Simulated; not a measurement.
## Geometry relaxation, with input and output: SeOF2 (part 1 of 3)

- system: SeOF2 (Pca2₁, 16 atoms in the cell)
- method: DFT PBE+D3(BJ), scalar-relativistic, plane waves, PAW, no spin polarisation

The structure derives from an entry of the Crystallography Open Database. Figures and captions count atoms from 1; the log counts them from 0 in places.

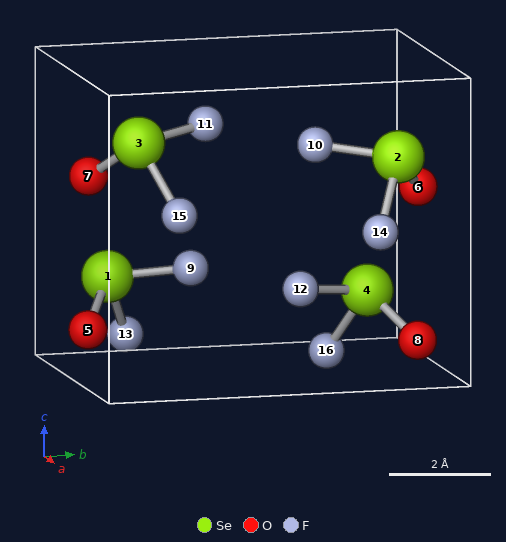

Fig. 1: The structure as given in the input (ball-and-stick view of the cell of the calculation, seen slightly off an axis; atoms are numbered from 1 in the order of the input). An atom can appear more than once, as a periodic image.

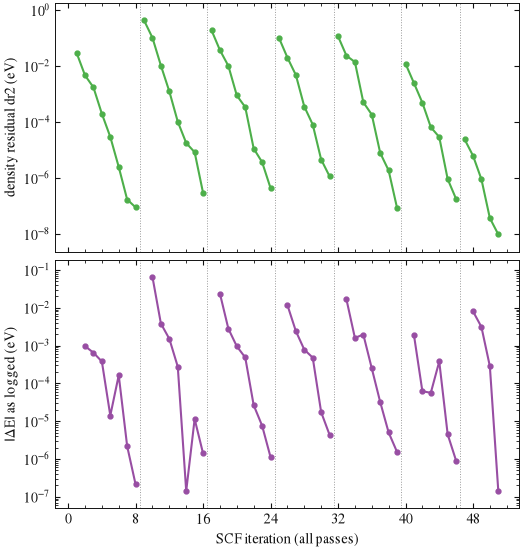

Fig. 2: Convergence of the self-consistent field: density residual dr2 and size of the energy change against the SCF iteration. The dotted lines part the SCF passes of the relaxation: geometry steps, rejected trials and re-solves on a re-selected basis. The 7 passes take 5 to 8 iterations each, 51 in all.

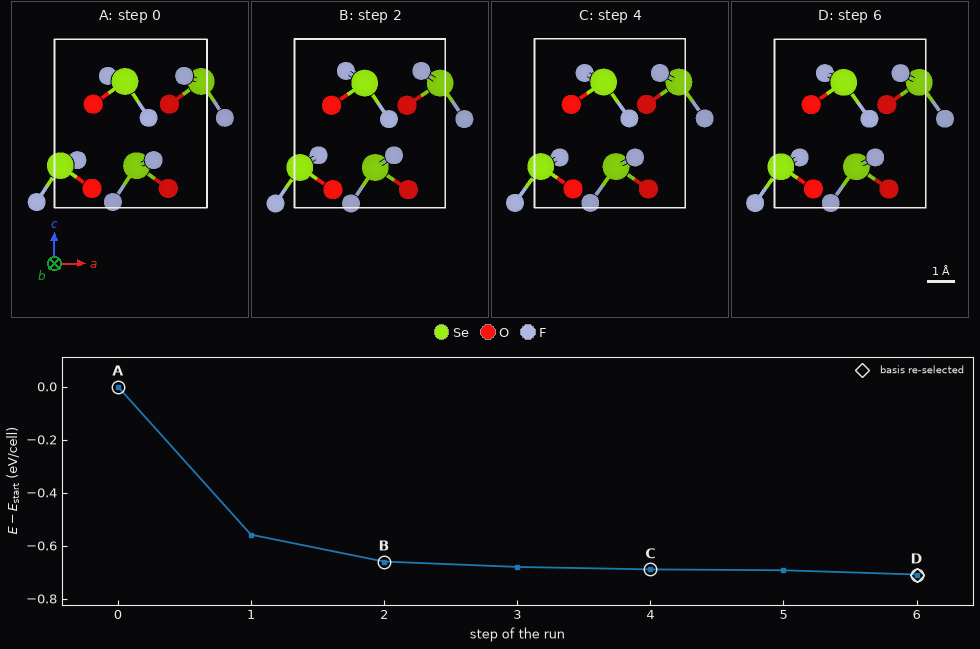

Fig. 3: Frames of the relaxation (ball-and-stick view of the cell of the calculation, along the b axis) above the curves, on which the letters mark them (the first geometry is step 0 here and step 1 in the log).

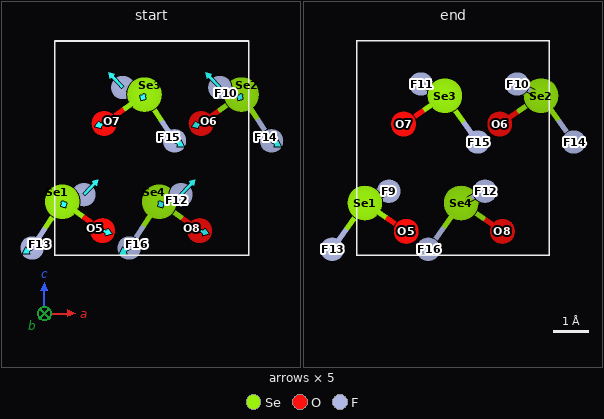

Fig. 4: Before (left) and after (right) the relaxation, at one scale (ball-and-stick view of the cell of the calculation, along the b axis). The teal arrows give the displacements (without the part carried along by the change of the cell), magnified 5 times. The energy falls by 0.693 eV per cell of the calculation in 5 geometry steps. Largest force component: 2 eV/Å at the start, 0.027 eV/Å at the end. Pressure: 6.52 GPa at the start and 0.11 GPa at the end. The largest moves relative to the cell, 0.14 Å, are those of F9, F10, F11 and F12. Largest moves by element: F 0.14 Å, O 0.07 Å, Se 0.06 Å. The drawn cell changes as follows: a 5.650 → 5.599 Å (−0.9 %), b 7.460 → 7.620 Å (+2.1 %), c 6.240 → 6.246 Å (+0.1 %); the volume changes by +1.3 %. Distances before and after: Se1–F9 1.684 → 1.759 Å, Se1–F13 1.718 → 1.781 Å, Se1–O5 1.616 → 1.631 Å. Among the angles that change: O6–Se2–F14 96.9° → 100.4°, F10–Se2–F14 87.9° → 91.3°. The space group stays Pca2_1 (No. 29). A last SCF at the same geometry on a re-selected plane-wave basis shifts the energy by −16.0 meV per cell of the calculation. (Atoms are counted from 1 in the order of the input.)

The input and output of the run follow.

## Input file
```yaml
crystal:
  lattice:
    - [5.65, 0.0, 0.0]
    - [0.0, 7.46, 0.0]
    - [0.0, 0.0, 6.24]
  atoms:
    - { symbol: Se, position: [0.038, 0.1917, 0.25] }
    - { symbol: Se, position: [0.962, 0.8083, 0.75] }
    - { symbol: Se, position: [0.462, 0.1917, 0.75] }
    - { symbol: Se, position: [0.538, 0.8083, 0.25] }
    - { symbol: O, position: [0.246, 0.095, 0.115] }
    - { symbol: O, position: [0.754, 0.905, 0.615] }
    - { symbol: O, position: [0.254, 0.095, 0.615] }
    - { symbol: O, position: [0.746, 0.905, 0.115] }
    - { symbol: F, position: [0.15, 0.399, 0.283] }
    - { symbol: F, position: [0.85, 0.601, 0.783] }
    - { symbol: F, position: [0.35, 0.399, 0.783] }
    - { symbol: F, position: [0.65, 0.601, 0.283] }
    - { symbol: F, position: [0.883, 0.273, 0.034] }
    - { symbol: F, position: [0.117, 0.727, 0.534] }
    - { symbol: F, position: [0.617, 0.273, 0.534] }
    - { symbol: F, position: [0.383, 0.727, 0.034] }
basis:
  ecutwfc: 420
kpoints:
  mp_grid: { grid: [4, 4, 4] }
hamiltonian:
  xc: pbe
  dispersion: d3bj
scf:
  occupations: { method: gaussian, width: 0.1 }
output:
  forces: true
  stress: true
  eigenvalues: true
relax:
  adjacent_minimum: "off"
  f_tol: 0.05
  max_steps: 70
  cell: { stress_tol: 0.5 }
```

Launched with:
```bash
dft run input.yaml --threads 4 --pin off --max-ram 9216MiB --backend cpu --events-out ev --progress --plain --runs-dir out
```

## Output
```
Engine: dft, x86_64-unknown-linux-gnu
Pseudopotentials: kind: paw
Pseudopotential: Se, paw, valence charge 16, recommended cutoff 420 eV (normal), Se.paw
Pseudopotential: O, paw, valence charge 6, recommended cutoff 420 eV (normal), O.paw
Pseudopotential: F, paw, valence charge 7, recommended cutoff 420 eV (normal), F.paw
Functional definition: PBE
  parameter kappa = 0.804
  parameter beta = 0.06672455060314922
  exchange = pbe_x(kappa = kappa, mu = beta*pi^2/3)
  correlation = pbe_c(beta = beta)
Crystal: 16 atoms, lattice volume = 263.010 Å³
Basis set: ecut = 420 eV, 5139 PW (Γ), exchange–correlation on 80×100×90 points (8 copies of the dense FFT grid, shifted against one another)
Bands: 88, of which v1, the nominal top of the filled ones, is band 72 counted from 1 (71 counted from 0)
Symmetry: 4 space group operations
Space group: Pca21 (ITA 29), of the structure as read, at distance tolerance 6.4e-5 Å
k-points: 27 of 64 (time reversal used)
Non-local potential: Se, projectors of the file, l = 0: 2, l = 1: 2, l = 2: 3, l = 3: 1
Non-local potential: O, projectors of the file, l = 0: 2, l = 1: 2, l = 2: 1
Non-local potential: F, projectors of the file, l = 0: 2, l = 1: 2, l = 2: 1
PAW form: soft (Blöchl's): semilocal exchange-correlation on the pseudo side does not see the compensation charge
PAW one-centre angular grid: Se, 590 points (default); XC on 64 Gauss nodes
PAW one-centre angular grid: O, 110 points (default); XC on 64 Gauss nodes
PAW one-centre angular grid: F, 110 points (default); XC on 64 Gauss nodes
Initial density: superposition of atomic densities (neutral atoms: chi_scale 0, normalization atom), corrected by the library's trained network
Initial wavefunctions: pseudopotential atomic-orbital guess
Functional: x = pbe(κ = 0.804, μ = 0.2195149727645171), c = pbe(β = 0.06672455060314922)
SCF iter   1: F=—  HF=-30603.868853 eV  |F-HF|=—  |Δ(HF+E_count)|=         —  Δρ=3.23e-3  dr2=3.02e-2  ethr=1.77e-3  ⟨swp⟩=5.9  Hψ=9981  notcnv=0  defer=43
preconditioner: auto → Resta (q_TF=auto, 2.468 Å⁻¹)  ε∞=3.3  [insulator: Δε(μ)=4.245 eV  Ē_g=15.423 eV  σ=0.100 eV  W_gap=1.00  n_scr=72 (ndim 8)  ℏωp=23.4 eV  f_vac=0.263  D(μ)=0.00/eV (n_scr^D=0)  ε∞_Penn≈3.3]
SCF iter   2: F=—  HF=-30603.867884 eV  |F-HF|=—  |Δ(HF+E_count)|=   9.70e-4  Δρ=1.77e-3  dr2=4.71e-3  ethr=2.10e-5  ⟨swp⟩=3.0  Hψ=4990  notcnv=0  defer=44
SCF iter   3: F=—  HF=-30603.868533 eV  |F-HF|=—  |Δ(HF+E_count)|=   6.49e-4  Δρ=7.63e-4  dr2=1.75e-3  ethr=3.27e-6  ⟨swp⟩=2.0  Hψ=3147  notcnv=0  defer=44
SCF iter   4: F=—  HF=-30603.868913 eV  |F-HF|=—  |Δ(HF+E_count)|=   3.80e-4  Δρ=2.89e-4  dr2=2.00e-4  ethr=1.22e-6  ⟨swp⟩=2.0  Hψ=3051  notcnv=0  defer=44
SCF iter   5: F=—  HF=-30603.868898 eV  |F-HF|=—  |Δ(HF+E_count)|=   1.41e-5  Δρ=1.09e-4  dr2=2.97e-5  ethr=1.39e-7  ⟨swp⟩=2.0  Hψ=3339  notcnv=0  defer=44
SCF iter   6: F=—  HF=-30603.868734 eV  |F-HF|=—  |Δ(HF+E_count)|=   1.64e-4  Δρ=2.91e-5  dr2=2.51e-6  ethr=2.06e-8  ⟨swp⟩=2.5  Hψ=3401  notcnv=0  defer=44
SCF iter   7: F=—  HF=-30603.868736 eV  |F-HF|=—  |Δ(HF+E_count)|=   2.18e-6  Δρ=8.57e-6  dr2=1.72e-7  ethr=1.74e-9  ⟨swp⟩=2.0  Hψ=3136  notcnv=0  defer=44
SCF iter   8: F=-30603.868736 eV  HF=-30603.868736 eV  |F-HF|=6.28e-8  |Δ(HF+E_count)|=   2.12e-7  Δρ=7.36e-6  dr2=9.06e-8  ethr=6.94e-11  ⟨swp⟩=9.8  Hψ=10394  notcnv=0
SCF 1 converged in 8 iterations: F = -30603.868736 eV  dr2 = 9.06e-8
  greatest PAW one-centre occupation: 1.000 electrons in one spin orbital (limit 2), on the Se atom at site 1 (counted from 0), in its partial waves of l = 2
relax step   1: F+E_penalty+E_count = -30603.86873639 eV  Δ(F+E_penalty+E_count) = +0.000e0 eV  max|allowed force component| = 2.016e0 eV/Å  Δτ_max = 0.0000 Å  P = +6.520 GPa  Ω = 263.010 Å³  (8 SCF iters, dr2 threshold 1.00e-7 eV, accepted)
Crystal: 16 atoms, lattice volume = 265.088 Å³
Basis set: ecut = 420 eV, 5175 PW (Γ), exchange–correlation on 80×100×90 points (8 copies of the dense FFT grid, shifted against one another)
Initial density: handed on by an earlier stage of this run
Initial wavefunctions: those handed on with the density
iter 1 solved again at ethr=3.07e-4 eV; its pass at ethr=3.10e-3 eV (dr2=4.42e-1 eV) is discarded
SCF iter   1: F=—  HF=-30604.498293 eV  |F-HF|=—  |Δ(HF+E_count)|=         —  Δρ=2.45e-2  dr2=4.34e-1  ethr=3.07e-4  ⟨swp⟩=1.7  Hψ=10606  notcnv=0
preconditioner: auto → Resta (q_TF=auto, 2.464 Å⁻¹)  ε∞=3.4  [insulator: Δε(μ)=4.073 eV  Ē_g=15.117 eV  σ=0.100 eV  W_gap=1.00  n_scr=72 (ndim 8)  ℏωp=23.3 eV  f_vac=0.265  D(μ)=0.00/eV (n_scr^D=0)  ε∞_Penn≈3.4]
SCF iter   2: F=—  HF=-30604.432858 eV  |F-HF|=—  |Δ(HF+E_count)|=   6.54e-2  Δρ=1.18e-2  dr2=1.03e-1  ethr=3.01e-4  ⟨swp⟩=3.0  Hψ=3888  notcnv=0
SCF iter   3: F=—  HF=-30604.429041 eV  |F-HF|=—  |Δ(HF+E_count)|=   3.82e-3  Δρ=2.67e-3  dr2=1.05e-2  ethr=7.16e-5  ⟨swp⟩=2.0  Hψ=3882  notcnv=0
SCF iter   4: F=—  HF=-30604.427534 eV  |F-HF|=—  |Δ(HF+E_count)|=   1.51e-3  Δρ=7.42e-4  dr2=1.25e-3  ethr=7.33e-6  ⟨swp⟩=2.0  Hψ=3673  notcnv=0
SCF iter   5: F=—  HF=-30604.427257 eV  |F-HF|=—  |Δ(HF+E_count)|=   2.77e-4  Δρ=2.12e-4  dr2=1.04e-4  ethr=8.67e-7  ⟨swp⟩=3.0  Hψ=4320  notcnv=0
SCF iter   6: F=—  HF=-30604.427257 eV  |F-HF|=—  |Δ(HF+E_count)|=   1.42e-7  Δρ=8.90e-5  dr2=1.80e-5  ethr=7.23e-8  ⟨swp⟩=2.0  Hψ=4217  notcnv=0
SCF iter   7: F=—  HF=-30604.427268 eV  |F-HF|=—  |Δ(HF+E_count)|=   1.14e-5  Δρ=6.88e-5  dr2=8.43e-6  ethr=1.25e-8  ⟨swp⟩=2.0  Hψ=3672  notcnv=0
SCF iter   8: F=-30604.427267 eV  HF=-30604.427267 eV  |F-HF|=2.60e-7  |Δ(HF+E_count)|=   1.40e-6  Δρ=1.09e-5  dr2=2.96e-7  ethr=1.11e-9  ⟨swp⟩=2.9  Hψ=10638  notcnv=0
SCF 2 converged in 8 iterations: F = -30604.427267 eV  dr2 = 2.96e-7
  greatest PAW one-centre occupation: 1.000 electrons in one spin orbital (limit 2), on the Se atom at site 0 (counted from 0), in its partial waves of l = 2
relax step   2: F+E_penalty+E_count = -30604.42726733 eV  Δ(F+E_penalty+E_count) = -5.585e-1 eV  max|allowed force component| = 7.727e-1 eV/Å  Δτ_max = 0.1493 Å  P = +2.835 GPa  Ω = 265.088 Å³  energy of the carried Pulay correction = -7.458e-3 eV  (8 SCF iters, dr2 threshold 1.60e-6 eV, accepted)
Crystal: 16 atoms, lattice volume = 265.520 Å³
Basis set: ecut = 420 eV, 5215 PW (Γ), exchange–correlation on 80×100×90 points (8 copies of the dense FFT grid, shifted against one another)
iter 1 solved again at ethr=1.33e-4 eV; its pass at ethr=3.10e-3 eV (dr2=1.92e-1 eV) is discarded
SCF iter   1: F=—  HF=-30604.550972 eV  |F-HF|=—  |Δ(HF+E_count)|=         —  Δρ=1.71e-2  dr2=1.92e-1  ethr=1.33e-4  ⟨swp⟩=1.6  Hψ=10048  notcnv=0
preconditioner: auto → Resta (q_TF=auto, 2.464 Å⁻¹)  ε∞=3.5  [insulator: Δε(μ)=4.042 eV  Ē_g=14.822 eV  σ=0.100 eV  W_gap=1.00  n_scr=72 (ndim 8)  ℏωp=23.2 eV  f_vac=0.255  D(μ)=0.00/eV (n_scr^D=0)  ε∞_Penn≈3.5]
SCF iter   2: F=—  HF=-30604.527379 eV  |F-HF|=—  |Δ(HF+E_count)|=   2.36e-2  Δρ=8.17e-3  dr2=3.72e-2  ethr=1.33e-4  ⟨swp⟩=2.4  Hψ=4031  notcnv=0
SCF iter   3: F=—  HF=-30604.530171 eV  |F-HF|=—  |Δ(HF+E_count)|=   2.79e-3  Δρ=2.61e-3  dr2=1.02e-2  ethr=2.58e-5  ⟨swp⟩=2.0  Hψ=3684  notcnv=0
SCF iter   4: F=—  HF=-30604.529215 eV  |F-HF|=—  |Δ(HF+E_count)|=   9.56e-4  Δρ=7.29e-4  dr2=8.96e-4  ethr=7.10e-6  ⟨swp⟩=2.1  Hψ=3340  notcnv=0
SCF iter   5: F=—  HF=-30604.528731 eV  |F-HF|=—  |Δ(HF+E_count)|=   4.85e-4  Δρ=3.98e-4  dr2=3.44e-4  ethr=6.22e-7  ⟨swp⟩=2.1  Hψ=3411  notcnv=0
SCF iter   6: F=—  HF=-30604.528704 eV  |F-HF|=—  |Δ(HF+E_count)|=   2.65e-5  Δρ=7.67e-5  dr2=1.14e-5  ethr=2.39e-7  ⟨swp⟩=2.5  Hψ=3636  notcnv=0
SCF iter   7: F=—  HF=-30604.528712 eV  |F-HF|=—  |Δ(HF+E_count)|=   7.61e-6  Δρ=4.51e-5  dr2=3.72e-6  ethr=7.93e-9  ⟨swp⟩=2.1  Hψ=3604  notcnv=0
SCF iter   8: F=-30604.528713 eV  HF=-30604.528713 eV  |F-HF|=2.26e-7  |Δ(HF+E_count)|=   1.12e-6  Δρ=1.54e-5  dr2=4.41e-7  ethr=1.11e-9  ⟨swp⟩=6.0  Hψ=10088  notcnv=0
SCF 3 converged in 8 iterations: F = -30604.528713 eV  dr2 = 4.41e-7
  greatest PAW one-centre occupation: 1.000 electrons in one spin orbital (limit 2), on the Se atom at site 3 (counted from 0), in its partial waves of l = 2
relax step   3: F+E_penalty+E_count = -30604.52871260 eV  Δ(F+E_penalty+E_count) = -1.014e-1 eV  max|allowed force component| = 2.316e-1 eV/Å  Δτ_max = 0.0854 Å  P = +0.102 GPa  Ω = 265.520 Å³  energy of the carried Pulay correction = -9.002e-3 eV  (8 SCF iters, dr2 threshold 1.60e-6 eV, accepted)
Crystal: 16 atoms, lattice volume = 263.661 Å³
Basis set: ecut = 420 eV, 5171 PW (Γ), exchange–correlation on 80×100×90 points (8 copies of the dense FFT grid, shifted against one another)
iter 1 solved again at ethr=7.12e-5 eV; its pass at ethr=3.10e-3 eV (dr2=1.03e-1 eV) is discarded
SCF iter   1: F=—  HF=-30604.559587 eV  |F-HF|=—  |Δ(HF+E_count)|=         —  Δρ=1.34e-2  dr2=1.02e-1  ethr=7.12e-5  ⟨swp⟩=1.1  Hψ=9516  notcnv=0
preconditioner: auto → Resta (q_TF=auto, 2.467 Å⁻¹)  ε∞=3.5  [insulator: Δε(μ)=4.020 eV  Ē_g=14.887 eV  σ=0.100 eV  W_gap=1.00  n_scr=68 (ndim 8)  ℏωp=23.3 eV  f_vac=0.253  D(μ)=0.00/eV (n_scr^D=0)  ε∞_Penn≈3.5]
SCF iter   2: F=—  HF=-30604.547817 eV  |F-HF|=—  |Δ(HF+E_count)|=   1.18e-2  Δρ=6.31e-3  dr2=2.02e-2  ethr=7.06e-5  ⟨swp⟩=3.0  Hψ=4051  notcnv=0
SCF iter   3: F=—  HF=-30604.550235 eV  |F-HF|=—  |Δ(HF+E_count)|=   2.42e-3  Δρ=1.66e-3  dr2=4.83e-3  ethr=1.40e-5  ⟨swp⟩=2.1  Hψ=4018  notcnv=0
SCF iter   4: F=—  HF=-30604.549454 eV  |F-HF|=—  |Δ(HF+E_count)|=   7.81e-4  Δρ=5.40e-4  dr2=3.61e-4  ethr=3.35e-6  ⟨swp⟩=2.7  Hψ=4018  notcnv=0
SCF iter   5: F=—  HF=-30604.548973 eV  |F-HF|=—  |Δ(HF+E_count)|=   4.81e-4  Δρ=1.92e-4  dr2=8.21e-5  ethr=2.51e-7  ⟨swp⟩=2.7  Hψ=4001  notcnv=0
SCF iter   6: F=—  HF=-30604.548956 eV  |F-HF|=—  |Δ(HF+E_count)|=   1.73e-5  Δρ=5.17e-5  dr2=4.61e-6  ethr=5.70e-8  ⟨swp⟩=2.8  Hψ=4284  notcnv=0
SCF iter   7: F=-30604.548960 eV  HF=-30604.548960 eV  |F-HF|=7.32e-7  |Δ(HF+E_count)|=   4.35e-6  Δρ=2.53e-5  dr2=1.16e-6  ethr=1.11e-9  ⟨swp⟩=6.0  Hψ=10395  notcnv=0
SCF 4 converged in 7 iterations: F = -30604.548960 eV  dr2 = 1.16e-6
relax step   4: F+E_penalty+E_count = -30604.54895970 eV  Δ(F+E_penalty+E_count) = -2.025e-2 eV  max|allowed force component| = 2.609e-1 eV/Å  Δτ_max = 0.0949 Å  P = +0.614 GPa  Ω = 263.661 Å³  energy of the carried Pulay correction = -2.345e-3 eV  (7 SCF iters, dr2 threshold 1.60e-6 eV, accepted)
Crystal: 16 atoms, lattice volume = 266.677 Å³
Basis set: ecut = 420 eV, 5231 PW (Γ), exchange–correlation on 80×100×90 points (8 copies of the dense FFT grid, shifted against one another)
iter 1 solved again at ethr=8.03e-5 eV; its pass at ethr=3.10e-3 eV (dr2=1.16e-1 eV) is discarded
SCF iter   1: F=—  HF=-30604.575032 eV  |F-HF|=—  |Δ(HF+E_count)|=         —  Δρ=1.25e-2  dr2=1.17e-1  ethr=8.03e-5  ⟨swp⟩=1.4  Hψ=9251  notcnv=0
preconditioner: auto → Resta (q_TF=auto, 2.462 Å⁻¹)  ε∞=3.5  [insulator: Δε(μ)=3.987 eV  Ē_g=14.814 eV  σ=0.100 eV  W_gap=1.00  n_scr=68 (ndim 8)  ℏωp=23.2 eV  f_vac=0.257  D(μ)=0.00/eV (n_scr^D=0)  ε∞_Penn≈3.5]
SCF iter   2: F=—  HF=-30604.558432 eV  |F-HF|=—  |Δ(HF+E_count)|=   1.66e-2  Δρ=6.14e-3  dr2=2.36e-2  ethr=8.03e-5  ⟨swp⟩=3.0  Hψ=4660  notcnv=0
SCF iter   3: F=—  HF=-30604.560031 eV  |F-HF|=—  |Δ(HF+E_count)|=   1.60e-3  Δρ=2.63e-3  dr2=1.41e-2  ethr=1.64e-5  ⟨swp⟩=2.1  Hψ=3855  notcnv=0
SCF iter   4: F=—  HF=-30604.558073 eV  |F-HF|=—  |Δ(HF+E_count)|=   1.96e-3  Δρ=5.65e-4  dr2=5.13e-4  ethr=9.78e-6  ⟨swp⟩=2.0  Hψ=2712  notcnv=0
SCF iter   5: F=—  HF=-30604.558324 eV  |F-HF|=—  |Δ(HF+E_count)|=   2.51e-4  Δρ=3.32e-4  dr2=1.86e-4  ethr=3.56e-7  ⟨swp⟩=3.0  Hψ=4438  notcnv=0
SCF iter   6: F=—  HF=-30604.558292 eV  |F-HF|=—  |Δ(HF+E_count)|=   3.21e-5  Δρ=7.06e-5  dr2=7.96e-6  ethr=1.29e-7  ⟨swp⟩=2.4  Hψ=3801  notcnv=0
SCF iter   7: F=—  HF=-30604.558297 eV  |F-HF|=—  |Δ(HF+E_count)|=   5.03e-6  Δρ=3.27e-5  dr2=1.88e-6  ethr=1.11e-9  ⟨swp⟩=6.9  Hψ=10803  notcnv=0
SCF iter   8: F=-30604.558299 eV  HF=-30604.558299 eV  |F-HF|=5.31e-8  |Δ(HF+E_count)|=   1.53e-6  Δρ=5.93e-6  dr2=8.58e-8  ethr=1.11e-9  ⟨swp⟩=5.0  Hψ=9065  notcnv=0
SCF 5 converged in 8 iterations: F = -30604.558299 eV  dr2 = 8.58e-8
  greatest PAW one-centre occupation: 1.000 electrons in one spin orbital (limit 2), on the Se atom at site 2 (counted from 0), in its partial waves of l = 2
relax step   5: F+E_penalty+E_count = -30604.55829862 eV  Δ(F+E_penalty+E_count) = -9.339e-3 eV  max|allowed force component| = 8.601e-2 eV/Å  Δτ_max = 0.0613 Å  P = -0.133 GPa  Ω = 266.677 Å³  energy of the carried Pulay correction = -1.312e-2 eV  (8 SCF iters, dr2 threshold 1.60e-6 eV, accepted)
Crystal: 16 atoms, lattice volume = 266.489 Å³
iter 1 solved again at ethr=8.65e-6 eV; its pass at ethr=3.10e-3 eV (dr2=1.25e-2 eV) is discarded
```

Cost: the PBE+D3(BJ) cell relaxation behind this (16 atoms in its input) took 3.2 min (wall time) on 4 threads of Intel Xeon at 2.5 GHz (Skylake/Cascade Lake), with a peak memory of 1.1 GiB. The host was shared, and the program was a development build.
